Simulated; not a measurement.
# YF3 (Pnma): V_F (site 2), q = −1

Aim: the structure, spin and electronic states of V_F (site 2) in YF3 (Pnma) with charge −1. The model is a cell of 32 host atoms with 1 F taken out.

Method: plane-wave PAW DFT, PBEsol; relaxation and single points of a defect supercell at fixed charge in a uniform background.

### 1. Starting point

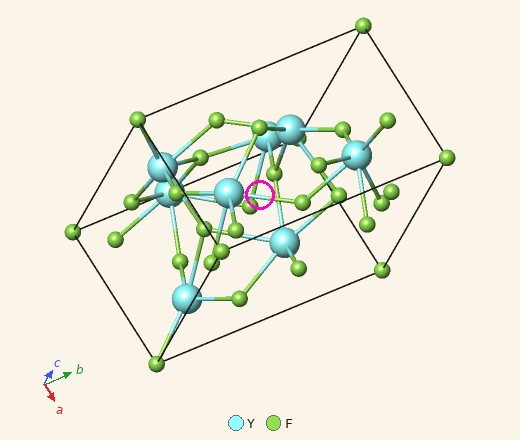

The starting structure, seen slightly off an axis (yttrium teal, fluorine green). A ring marks the centre wherever it is empty. Bonds to atoms that aren't drawn are left out. Some periodic images of atoms are drawn too.

The cell holds 31 atoms: 8 Y and 23 F. Cell: a = 8.116 Å, b = 7.692 Å, c = 9.320 Å, α = 56.0°, β = 51.8°, γ = 72.2°. It derives from YF3 (space group Pnma). Nearest the centre at fractional (0.362, 0.260, 0.575): Y5 at 2.28 Å, Y2 at 2.28 Å, Y3 at 2.30 Å, F24 at 2.50 Å, F30 at 2.56 Å, F18 at 2.57 Å, F13 at 2.58 Å, F14 at 2.58 Å. The cell carries charge −1.

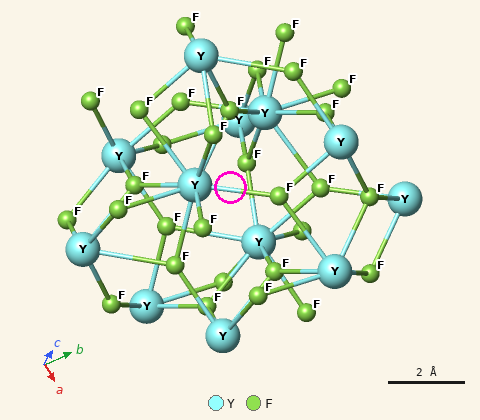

The atoms within 5 Å of the centre. A ring marks the centre wherever it is empty.

As a file:

```xyz
31
Lattice="0.0000 6.8393 4.3693 6.3308 0.0000 4.3693 6.3308 6.8393 0.0000" Properties=species:S:1:pos:R:3 pbc="T T T"
Y    10.3250    5.1295    4.1013
Y     3.9942    5.1295    4.1013
Y     5.5020    8.5492    1.9167
Y     5.5020    8.5492    6.2860
Y     7.1596    5.1295    2.4525
Y     7.1596    5.1295    6.8218
Y     8.6674    8.5492    4.6372
Y     2.3366    8.5492    4.6372
F     1.0449    2.9878    1.6515
F     7.3758    9.8272    6.0207
F     8.4513    3.8515    3.8361
F     2.1205    3.8515    3.8361
F    10.5412    7.2712    4.9024
F     4.2103    7.2712    4.9024
F     5.2859    6.4075    7.0871
F     3.3117    1.7098    2.5755
F     9.6425    8.5492    6.9447
F     6.1846    5.1295    4.7601
F     6.1846   11.9688    4.7601
F     6.4771    1.7098    3.9784
F     6.4771    8.5492    3.9784
F     3.0191    5.1295    1.7938
F     9.3500   11.9688    6.1631
F     7.3758    7.2712    1.6515
F     7.3758    7.2712    6.0207
F     8.4513    6.4075    3.8361
F     2.1205    6.4075    3.8361
F    10.5412    9.8272    4.9024
F     4.2103    9.8272    4.9024
F     5.2859    3.8515    2.7178
F    11.6167   10.6908    7.0871
```

Screening for the image-charge correction: ε∞ = (2.82, 2.74, 2.68), ε0 = (10.04, 9.92, 15.72), from a response run on this crystal (DFPT, PBEsol) at that run's own cell.

The cell's shortest repeat is 7.7 Å.

### 2. Relaxation, PBEsol

The atoms start from small random displacements. Forces are taken at one point at (¼, ¼, ¼). The cell holds 1 electron more than the neutral one, with a uniform background that keeps it neutral on the whole.

Input file qm1.relax/input.yaml:

```yaml
crystal:
  lattice:
    - [0.0, 6.83932998, 4.36925667]
    - [6.33081894, 0.0, 4.36925667]
    - [6.33081894, 6.83932998, 0.0]
  atoms:
    - { symbol: "Y", position: [0.0288841, 0.90979782, 0.7211159] }
    - { symbol: "Y", position: [0.5288841, 0.40979782, 0.2211159] }
    - { symbol: "Y", position: [0.40979782, 0.0288841, 0.84020218] }
    - { symbol: "Y", position: [0.90979782, 0.5288841, 0.34020218] }
    - { symbol: "Y", position: [0.09020218, 0.4711159, 0.65979782] }
    - { symbol: "Y", position: [0.59020218, 0.9711159, 0.15979782] }
    - { symbol: "Y", position: [0.4711159, 0.59020218, 0.7788841] }
    - { symbol: "Y", position: [0.9711159, 0.09020218, 0.2788841] }
    - { symbol: F, position: [0.32488791, 0.05308451, 0.11197118] }
    - { symbol: F, position: [0.82488791, 0.55308451, 0.61197118] }
    - { symbol: F, position: [0.05308451, 0.82488791, 0.51005639] }
    - { symbol: F, position: [0.55308451, 0.32488791, 0.01005639] }
    - { symbol: F, position: [0.26005639, 0.86197118, 0.80308451] }
    - { symbol: F, position: [0.76005639, 0.36197118, 0.30308451] }
    - { symbol: F, position: [0.36197118, 0.26005639, 0.57488791] }
    - { symbol: F, position: [0.86197118, 0.76005639, 0.07488791] }
    - { symbol: F, position: [0.15817318, 0.43127629, 0.09182682] }
    - { symbol: F, position: [0.65817318, 0.93127629, 0.59182682] }
    - { symbol: F, position: [0.43127629, 0.65817318, 0.31872371] }
    - { symbol: F, position: [0.93127629, 0.15817318, 0.81872371] }
    - { symbol: F, position: [0.06872371, 0.84182682, 0.18127629] }
    - { symbol: F, position: [0.56872371, 0.34182682, 0.68127629] }
    - { symbol: F, position: [0.34182682, 0.06872371, 0.40817318] }
    - { symbol: F, position: [0.84182682, 0.56872371, 0.90817318] }
    - { symbol: F, position: [0.13802882, 0.23994361, 0.92511209] }
    - { symbol: F, position: [0.63802882, 0.73994361, 0.42511209] }
    - { symbol: F, position: [0.23994361, 0.63802882, 0.69691549] }
    - { symbol: F, position: [0.73994361, 0.13802882, 0.19691549] }
    - { symbol: F, position: [0.44691549, 0.67511209, 0.98994361] }
    - { symbol: F, position: [0.94691549, 0.17511209, 0.48994361] }
    - { symbol: F, position: [0.17511209, 0.44691549, 0.38802882] }
    - { symbol: F, position: [0.67511209, 0.94691549, 0.88802882] }
  supercell: [1, 1, 1]
  defects: [{ vacancy: 14 }]
total_charge: -1
basis:
  ecutwfc: 420
  xc_grid: 2
hamiltonian:
  xc: pbesol
  pseudopotentials: { kind: paw, paw: { folder: soft_1 }, xc_functional: pbe }
kpoints:
  mp_grid: { grid: [1, 1, 1], shift: [0.25, 0.25, 0.25] }
scf:
  occupations: { method: fixed }
  max_iter: 60
output:
  forces: true
  charged_corrections: { epsilon: [2.82, 2.74, 2.68], static_epsilon: [10.04, 9.92, 15.72] }
relax:
  f_tol: 0.03
  max_steps: 80
  random_displacement: { seed: 9425 }
checkpoint:
  write: "../qm1.relax.run"
  compress: false
  write_wavefunctions: true
  write_every: 100000
```

Command:

```bash
$ dft run input.yaml --threads 4 --pin off --max-ram 15073MiB --backend cpu --events-out ev --progress --plain --runs-dir out
```

Numbers of over 12 decimals in the logs are rounded to 6 here.

Log:

```text
[... repeated set-up lines and file paths are left out, and long positions are rounded to six places ...]
Engine: dft, aarch64-unknown-linux-gnu
Pseudopotentials: kind: paw
Pseudopotential: Y, paw, valence charge 11, recommended cutoff 420 eV (normal), soft_1/Y.paw
Pseudopotential: F, paw, valence charge 7, recommended cutoff 420 eV (normal), soft_1/F.paw
Functional definition: PBEsol
  exchange = pbesol_x
  correlation = pbesol_c
Crystal: 31 atoms, lattice volume = 378.365 Å³
Basis set: ecut = 420 eV, 7413 PW (Γ), exchange–correlation on 120×108×128 points (8 copies of the dense FFT grid, shifted against one another)
Bands: 156, of which v1, the nominal top of the filled ones, is band 125 counted from 1 (124 counted from 0)
Symmetry: 1 space group operations
k-points: 1
Non-local potential: Y, projectors of the file, l = 0: 3, l = 1: 2, l = 2: 2, l = 3: 1
Non-local potential: F, projectors of the file, l = 0: 2, l = 1: 2, l = 2: 1
PAW form: soft (Blöchl's): semilocal exchange-correlation on the pseudo side does not see the compensation charge
PAW frozen core: Y, regenerated for the run's functional, and the local potential with it (the file was generated under x = pbe(κ = 0.804, μ = 0.219515), c = pbe(β = 0.066725))
PAW frozen core: F, regenerated for the run's functional, and the local potential with it (the file was generated under x = pbe(κ = 0.804, μ = 0.219515), c = pbe(β = 0.066725))
PAW one-centre angular grid: Y, 590 points (default); XC on 64 Gauss nodes
PAW one-centre angular grid: F, 110 points (default); XC on 64 Gauss nodes
Initial density: superposition of atomic densities (chi_scale 0.1, normalization cell, long waves kept (reshape's long-wave potential 0.15 eV rms))
Initial wavefunctions: pseudopotential atomic-orbital guess
Functional: x = pbesol(κ = 0.804, μ = 0.123457), c = pbesol(β = 0.046)
SCF iter   1: F=—  HF=-48837.279315 eV  |F-HF|=—  |Δ(HF+E_count)|=         —  Δρ=1.28e-1  dr2=5.98e1  ethr=3.10e-3  ⟨swp⟩=5.0  Hψ=459  notcnv=0  defer=28
preconditioner: auto → Resta (q_TF=auto, 2.546 Å⁻¹)  ε∞=4.4  [insulator: Δε(μ)=2.050 eV  Ē_g=15.841 eV  n_scr=102 (ndim 8)  ℏωp=29.2 eV  f_vac=0.000  ε∞_Penn≈4.4]
SCF iter   2: F=—  HF=-48822.682309 eV  |F-HF|=—  |Δ(HF+E_count)|=    1.46e1  Δρ=4.03e-2  dr2=6.60e0  ethr=3.10e-3  ⟨swp⟩=4.0  Hψ=305  notcnv=0  defer=28
SCF iter   3: F=—  HF=-48821.417370 eV  |F-HF|=—  |Δ(HF+E_count)|=    1.26e0  Δρ=1.65e-2  dr2=2.23e0  ethr=2.64e-3  ⟨swp⟩=3.0  Hψ=291  notcnv=0  defer=26
SCF iter   4: F=—  HF=-48820.967472 eV  |F-HF|=—  |Δ(HF+E_count)|=   4.50e-1  Δρ=8.85e-3  dr2=5.74e-1  ethr=8.90e-4  ⟨swp⟩=3.0  Hψ=175  notcnv=0  defer=29
SCF iter   5: F=—  HF=-48820.822952 eV  |F-HF|=—  |Δ(HF+E_count)|=   1.45e-1  Δρ=3.83e-3  dr2=6.43e-2  ethr=2.30e-4  ⟨swp⟩=3.0  Hψ=257  notcnv=0  defer=29
SCF iter   6: F=—  HF=-48820.808138 eV  |F-HF|=—  |Δ(HF+E_count)|=   1.48e-2  Δρ=8.08e-4  dr2=3.54e-3  ethr=2.57e-5  ⟨swp⟩=3.0  Hψ=240  notcnv=0  defer=29
SCF iter   7: F=—  HF=-48820.809229 eV  |F-HF|=—  |Δ(HF+E_count)|=   1.09e-3  Δρ=2.77e-4  dr2=2.18e-4  ethr=1.41e-6  ⟨swp⟩=2.0  Hψ=251  notcnv=0  defer=29
SCF iter   8: F=—  HF=-48820.809247 eV  |F-HF|=—  |Δ(HF+E_count)|=   1.81e-5  Δρ=1.44e-4  dr2=5.13e-5  ethr=8.72e-8  ⟨swp⟩=2.0  Hψ=247  notcnv=0  defer=29
SCF iter   9: F=-48820.809241 eV  HF=-48820.809241 eV  |F-HF|=7.15e-7  |Δ(HF+E_count)|=   6.32e-6  Δρ=3.93e-5  dr2=5.33e-6  ethr=9.00e-9  ⟨swp⟩=4.0  Hψ=478  notcnv=0
SCF 1 converged in 9 iterations: F = -48820.809241 eV  dr2 = 5.33e-6
  greatest PAW one-centre occupation: 0.993 electrons in one spin orbital (limit 2), on the Y atom at site 5 (counted from 0), in its partial waves of l = 0
relax step   1: F+E_penalty+E_count = -48820.80924136 eV  Δ(F+E_penalty+E_count) = +0.000e0 eV  max|allowed force component| = 1.741e0 eV/Å  Δτ_max = 0.0000 Å  (9 SCF iters, dr2 threshold 2.25e-5 eV, accepted)
[... the SCF cycles and remarks between the steps are left out from here to the last step ...]
relax step   2: F+E_penalty+E_count = -48821.42267076 eV  Δ(F+E_penalty+E_count) = -6.134e-1 eV  max|allowed force component| = 6.070e-1 eV/Å  Δτ_max = 0.1950 Å  (6 SCF iters, dr2 threshold 1.00e-4 eV, accepted)
relax step   3: F+E_penalty+E_count = -48821.58395311 eV  Δ(F+E_penalty+E_count) = -1.613e-1 eV  max|allowed force component| = 3.241e-1 eV/Å  Δτ_max = 0.0923 Å  (5 SCF iters, dr2 threshold 2.30e-5 eV, accepted)
relax step   4: F+E_penalty+E_count = -48821.60310191 eV  Δ(F+E_penalty+E_count) = -1.915e-2 eV  max|allowed force component| = 1.306e-1 eV/Å  Δτ_max = 0.0437 Å  (5 SCF iters, dr2 threshold 1.28e-5 eV, accepted)
relax step   5: F+E_penalty+E_count = -48821.61088206 eV  Δ(F+E_penalty+E_count) = -7.780e-3 eV  max|allowed force component| = 1.588e-2 eV/Å  Δτ_max = 0.0240 Å  (5 SCF iters, dr2 threshold 2.77e-6 eV, accepted)
iter 1 solved again at ethr=4.06e-10 eV; its pass at ethr=3.10e-3 eV (dr2=1.02e-6 eV) is discarded
SCF iter   1: F=—  HF=-48821.610883 eV  |F-HF|=—  |Δ(HF+E_count)|=         —  Δρ=1.68e-5  dr2=1.02e-6  ethr=4.06e-10  ⟨swp⟩=1.0  Hψ=382  notcnv=0  defer=26
SCF iter   2: F=—  HF=-48821.610882 eV  |F-HF|=—  |Δ(HF+E_count)|=   6.01e-7  Δρ=9.04e-6  dr2=3.93e-7  ethr=4.06e-10  ⟨swp⟩=2.0  Hψ=200  notcnv=0  defer=26
SCF iter   3: F=—  HF=-48821.610882 eV  |F-HF|=—  |Δ(HF+E_count)|=   9.57e-8  Δρ=6.52e-6  dr2=1.11e-7  ethr=1.57e-10  ⟨swp⟩=2.0  Hψ=199  notcnv=0  defer=26
SCF iter   4: F=-48821.610882 eV  HF=-48821.610882 eV  |F-HF|=5.38e-10  |Δ(HF+E_count)|=   7.71e-9  Δρ=7.65e-7  dr2=1.79e-9  ethr=4.00e-11  ⟨swp⟩=4.0  Hψ=467  notcnv=0
SCF 6 converged in 4 iterations: F = -48821.610882 eV  dr2 = 1.79e-9
relax step   6: F+E_penalty+E_count = -48821.61088225 eV  Δ(F+E_penalty+E_count) = -1.959e-7 eV  max|allowed force component| = 1.590e-2 eV/Å  Δτ_max = 0.0000 Å  (4 SCF iters, accepted)
NSCF: frozen V_eff on 1 k-points
the band table was solved once a step of the walk had ended and its energy, with any forces and stress, was formed, with the checks that follow a solve (734 applications of the Hamiltonian). They found nothing against the state; [...]
SCF converged after 4 iterations
Free energy (F): -48821.610882 eV
Harris-Foulkes:  -48821.610882 eV  (|F-HF|=5.38e-10)
Internal energy: -48821.610882 eV  (E = F + TS)
E sigma→0 (E₀):  -48821.610882 eV
Fermi energy:    11.400100 eV
--- Per-component energies (eV) ---
  E_band       = -1301.112172
  E_kinetic    = 7097.189124
  E_local      = -16310.559376  (includes V_loc(G=0)·N_el)
  E_nonlocal   = 2230.160136
  E_hartree    = 5794.983843
  E_xc         = -3187.814125
  E_vxc        = -3924.316423  (∫ρ·V_xc dr)
  E_paw        = -26665.105357  (= ΣΔE_a)
  E_vpaw       = -1983.569118  (= ΣTr[D̂ρ^β])
  E_aug_tail   = 0.016295  (compensation charges beyond the density's cutoff)
  E_ewald      = -17782.647790
  E_core_change = 2.166368  (= ΣΔE_core)
  E_smearing   = -0.000000  (= −TS)
  E_closure    = 0.000000  (closes the sum)
  E_deformation_potential = -16.722363  (in the stress; not in F)
  Σ components = -48821.610882   (vs F -48821.610882, Δ=0.00e0)
--- Forces (eV/Å), atoms counted from 1 ---
  atom   1  Y     -0.01103736    -0.00455094    -0.01147384
  atom   2  Y     -0.00595804     0.00401391    -0.01324790
  atom   3  Y      0.00208779    -0.00378131     0.00270097
  atom   4  Y     -0.00580895     0.01120579     0.01063586
  atom   5  Y     -0.00878777     0.00539043    -0.01081117
  atom   6  Y      0.01512879     0.00364416    -0.00089078
  atom   7  Y     -0.00292245     0.00523861    -0.00165513
  atom   8  Y     -0.00683748     0.00133891     0.00192465
  atom   9  F      0.00061001     0.00698350     0.00143299
  atom  10  F      0.01015660    -0.00416629    -0.01046256
  atom  11  F      0.00077225    -0.01420622     0.00991349
  atom  12  F      0.00041713    -0.00591737     0.00344876
  atom  13  F      0.00224462     0.00044070     0.00386294
  atom  14  F     -0.00759759     0.00121589     0.00091809
  atom  15  F     -0.00600269    -0.00094793    -0.00424871
  atom  16  F      0.00816565    -0.00125721     0.00298501
  atom  17  F     -0.00829486    -0.00250312    -0.00297569
  atom  18  F     -0.00022989    -0.01480856     0.00911553
  atom  19  F      0.00140607    -0.00064476    -0.00663255
  atom  20  F      0.00595392     0.00581627    -0.00634438
  atom  21  F      0.00418544     0.00796114     0.00037970
  atom  22  F     -0.00929456     0.00412802     0.00881292
  atom  23  F      0.01590396     0.00392456     0.01015311
  atom  24  F     -0.00706157    -0.00037134    -0.00379057
  atom  25  F      0.00918152    -0.00299753     0.00366139
  atom  26  F      0.01227400     0.01423208     0.00399934
  atom  27  F     -0.00221356    -0.00922245    -0.00192324
  atom  28  F      0.00034070    -0.00240621    -0.00533473
  atom  29  F     -0.00053938    -0.00038659    -0.00639832
  atom  30  F     -0.00672294    -0.00829803     0.01333107
  atom  31  F      0.00046367     0.00093527    -0.00110157
  max |Σ_I F_I| component: 1.70e-5 eV/Å
--- Charged-cell corrections in eV (Makov–Payne, q = -1.000 e, ε = [10.040, 9.920, 15.720]) ---
  F (periodic)     = -48821.610882  (uncorrected; the corrections below are reported, never added to it)
  E_corr1          = +0.246170  (monopole, q²α_M/2ε̄L, of the cell on which ε is isotropic)
  F Makov-Payne    = -48821.364713  (F + E_corr1; no measured alignment; for a localised charge, not one spread in a band: unchecked)
  no potential alignment in this run, which stands beside a crystal: run the host's input off dft write-host-input, and read the two finished runs by dft place-levels (neither reads a slab, a wire or a sheet, whose cell leaves a vacuum)
--- Band table (eV) ---
  k-point 0: bands = ["-33.3075", "-33.2876", "-33.2596", "-33.2282", [... 148 left out ...] "15.1447", "15.2370", "15.2748", "15.3697"]
--- Relaxed structure (6 steps of the walk, 6 accepted, 0 SCFs on fresh bases) ---
  F+E_penalty+E_count = -48821.61088225 eV   max|allowed force component| = 1.590e-2 eV/Å
  atoms:
    - { symbol: Y, position: [0.030408, 0.909466, 0.721362] }
    - { symbol: Y, position: [0.519545, 0.402162, 0.238928] }
    - { symbol: Y, position: [0.407311, 0.040901, 0.825609] }
    - { symbol: Y, position: [0.906756, 0.530045, 0.342688] }
    - { symbol: Y, position: [0.098214, 0.464003, 0.659720] }
    - { symbol: Y, position: [0.590498, 0.974262, 0.154228] }
    - { symbol: Y, position: [0.473269, 0.589580, 0.781826] }
    - { symbol: Y, position: [0.972094, 0.089554, 0.279332] }
    - { symbol: F, position: [0.324101, 0.057435, 0.106522] }
    - { symbol: F, position: [0.824708, 0.553191, 0.611902] }
    - { symbol: F, position: [0.056113, 0.826792, 0.507691] }
    - { symbol: F, position: [0.548853, 0.323473, 0.013971] }
    - { symbol: F, position: [0.257649, 0.855551, 0.808103] }
    - { symbol: F, position: [0.759806, 0.360208, 0.306803] }
    - { symbol: F, position: [0.861129, 0.760572, 0.076529] }
    - { symbol: F, position: [0.156209, 0.429902, 0.093944] }
    - { symbol: F, position: [0.660616, 0.927542, 0.590488] }
    - { symbol: F, position: [0.431232, 0.662008, 0.316299] }
    - { symbol: F, position: [0.919418, 0.157453, 0.828331] }
    - { symbol: F, position: [0.059706, 0.843909, 0.184518] }
    - { symbol: F, position: [0.572944, 0.343058, 0.681467] }
    - { symbol: F, position: [0.339699, 0.061217, 0.405303] }
    - { symbol: F, position: [0.845386, 0.569731, 0.912593] }
    - { symbol: F, position: [0.134331, 0.240751, 0.927453] }
    - { symbol: F, position: [0.636363, 0.739246, 0.426073] }
    - { symbol: F, position: [0.243632, 0.636247, 0.697541] }
    - { symbol: F, position: [0.736147, 0.134773, 0.203195] }
    - { symbol: F, position: [0.445665, 0.676672, 0.989555] }
    - { symbol: F, position: [0.947453, 0.175878, 0.489828] }
    - { symbol: F, position: [0.171902, 0.452146, 0.384689] }
    - { symbol: F, position: [0.678741, 0.950774, 0.882647] }
```

Elapsed: 13 s, on 4 threads of Arm Neoverse V1, shared host; peak memory 0.7 GiB.

The steps of the relaxation:

```
step  energy less that of the first step (eV)  largest force component (eV/Å)
   1                                   0.0000                          1.7409
   2                                  -0.6134                          0.6070
   3                                  -0.7747                          0.3241
   4                                  -0.7939                          0.1306
   5                                  -0.8016                          0.0159
   6                                  -0.8016                          0.0159
```

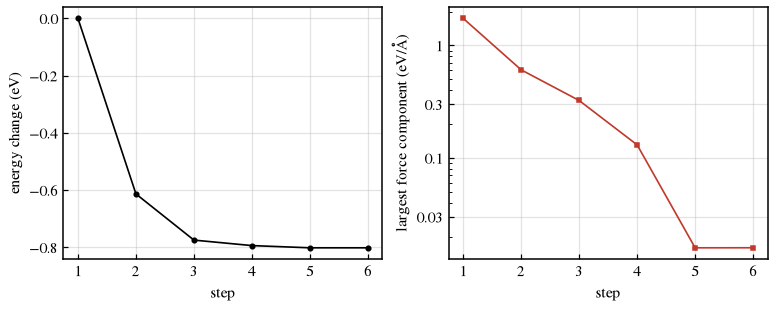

Energy and largest force along the relaxation.

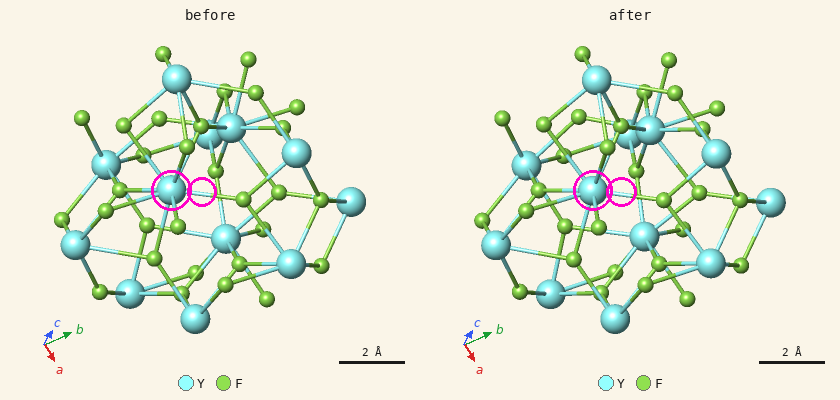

Before and after: the atoms that start within 5 Å of the centre. Y3, which moves most, is ringed if it is among them. A ring with no atom in it marks the empty centre.

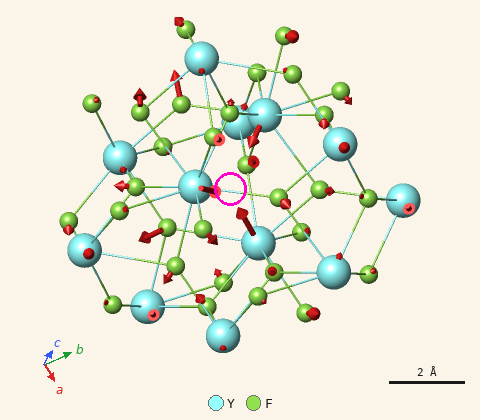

Displacements in the relaxation from the typed sites near the centre, exaggerated, the mean shift taken out; the longest in the cell stands for 0.13 Å. A ring marks the centre wherever it is empty.

The atoms that moved most (Å, from the sites as typed, ahead of the random displacement, the mean shift of all atoms taken out):

```
atom      dx      dy      dz  length
  Y3  -0.021  -0.116   0.046   0.126
  Y2   0.060   0.059  -0.070   0.109
 F22  -0.070  -0.033  -0.038   0.087
  Y5  -0.050   0.055   0.008   0.075
 F19   0.052  -0.014  -0.051   0.074
 F23   0.030   0.055   0.024   0.067
 F20   0.029  -0.039  -0.026   0.055
  F9  -0.012  -0.042   0.020   0.048
```

Final coordinates:

```xyz
31
Lattice="0.0000 6.8393 4.3693 6.3308 0.0000 4.3693 6.3308 6.8393 0.0000" Properties=species:S:1:pos:R:3 pbc="T T T"
Y    10.3245    5.1416    4.1065
Y     4.0586    5.1874    4.0272
Y     5.4857    8.4323    1.9584
Y     5.5251    8.5454    6.2778
Y     7.1141    5.1838    2.4565
Y     7.1443    5.0934    6.8368
Y     8.6821    8.5840    4.6439
Y     2.3354    8.5589    4.6386
F     1.0380    2.9452    1.6670
F     7.3760    9.8254    6.0204
F     8.4484    3.8560    3.8576
F     2.1363    3.8493    3.8114
F    10.5323    7.2890    4.8639
F     4.2227    7.2949    4.8936
F     5.2995    6.4130    7.0856
F     3.3164    1.7109    2.5609
F     9.6104    8.5567    6.9391
F     6.1935    5.1126    4.7766
F     6.2408   11.9534    4.7051
F     6.5108    1.6703    3.9481
F     6.4861    8.5793    4.0022
F     2.9535    5.0953    1.7517
F     9.3843   12.0234    6.1830
F     7.3957    7.2619    1.6388
F     7.3774    7.2664    6.0104
F     8.4440    6.4370    3.8444
F     2.1396    6.4245    3.8053
F    10.5486    9.8159    4.9038
F     4.2145    9.8300    4.9081
F     5.2978    3.8067    2.7266
F    11.6071   10.6788    7.1198
```

The largest force component ends at 0.0159 eV/Å, within the tolerance of 0.03 eV/Å. The energy fell by 0.80 eV, counted from the randomly displaced start.

Neighbours of the ideal centre at the end:

```
atom  distance (Å)
  Y2         2.170
  Y3         2.172
  Y5         2.215
 F24         2.519
 F14         2.579
 F18         2.596
 F30         2.601
 F13         2.626
```

[end of part 1 of 2]

[Logs are printed without paths, hosts, clocks, repeated set-up lines and the standing remarks that a program may print on its own settings, such as how far it seeks lower states.]

[Hosts, paths, dates, database ids (printed as entryN), source tags and the programs' standing remarks are cut or masked in the printed files.]

[A defect's name tells the site on which it was built; relaxed atoms can leave that site.]

[For some hosts the program warned that the k-mesh of the response run may be too coarse for force constants and the static dielectric constant; such warnings are not shown here.]
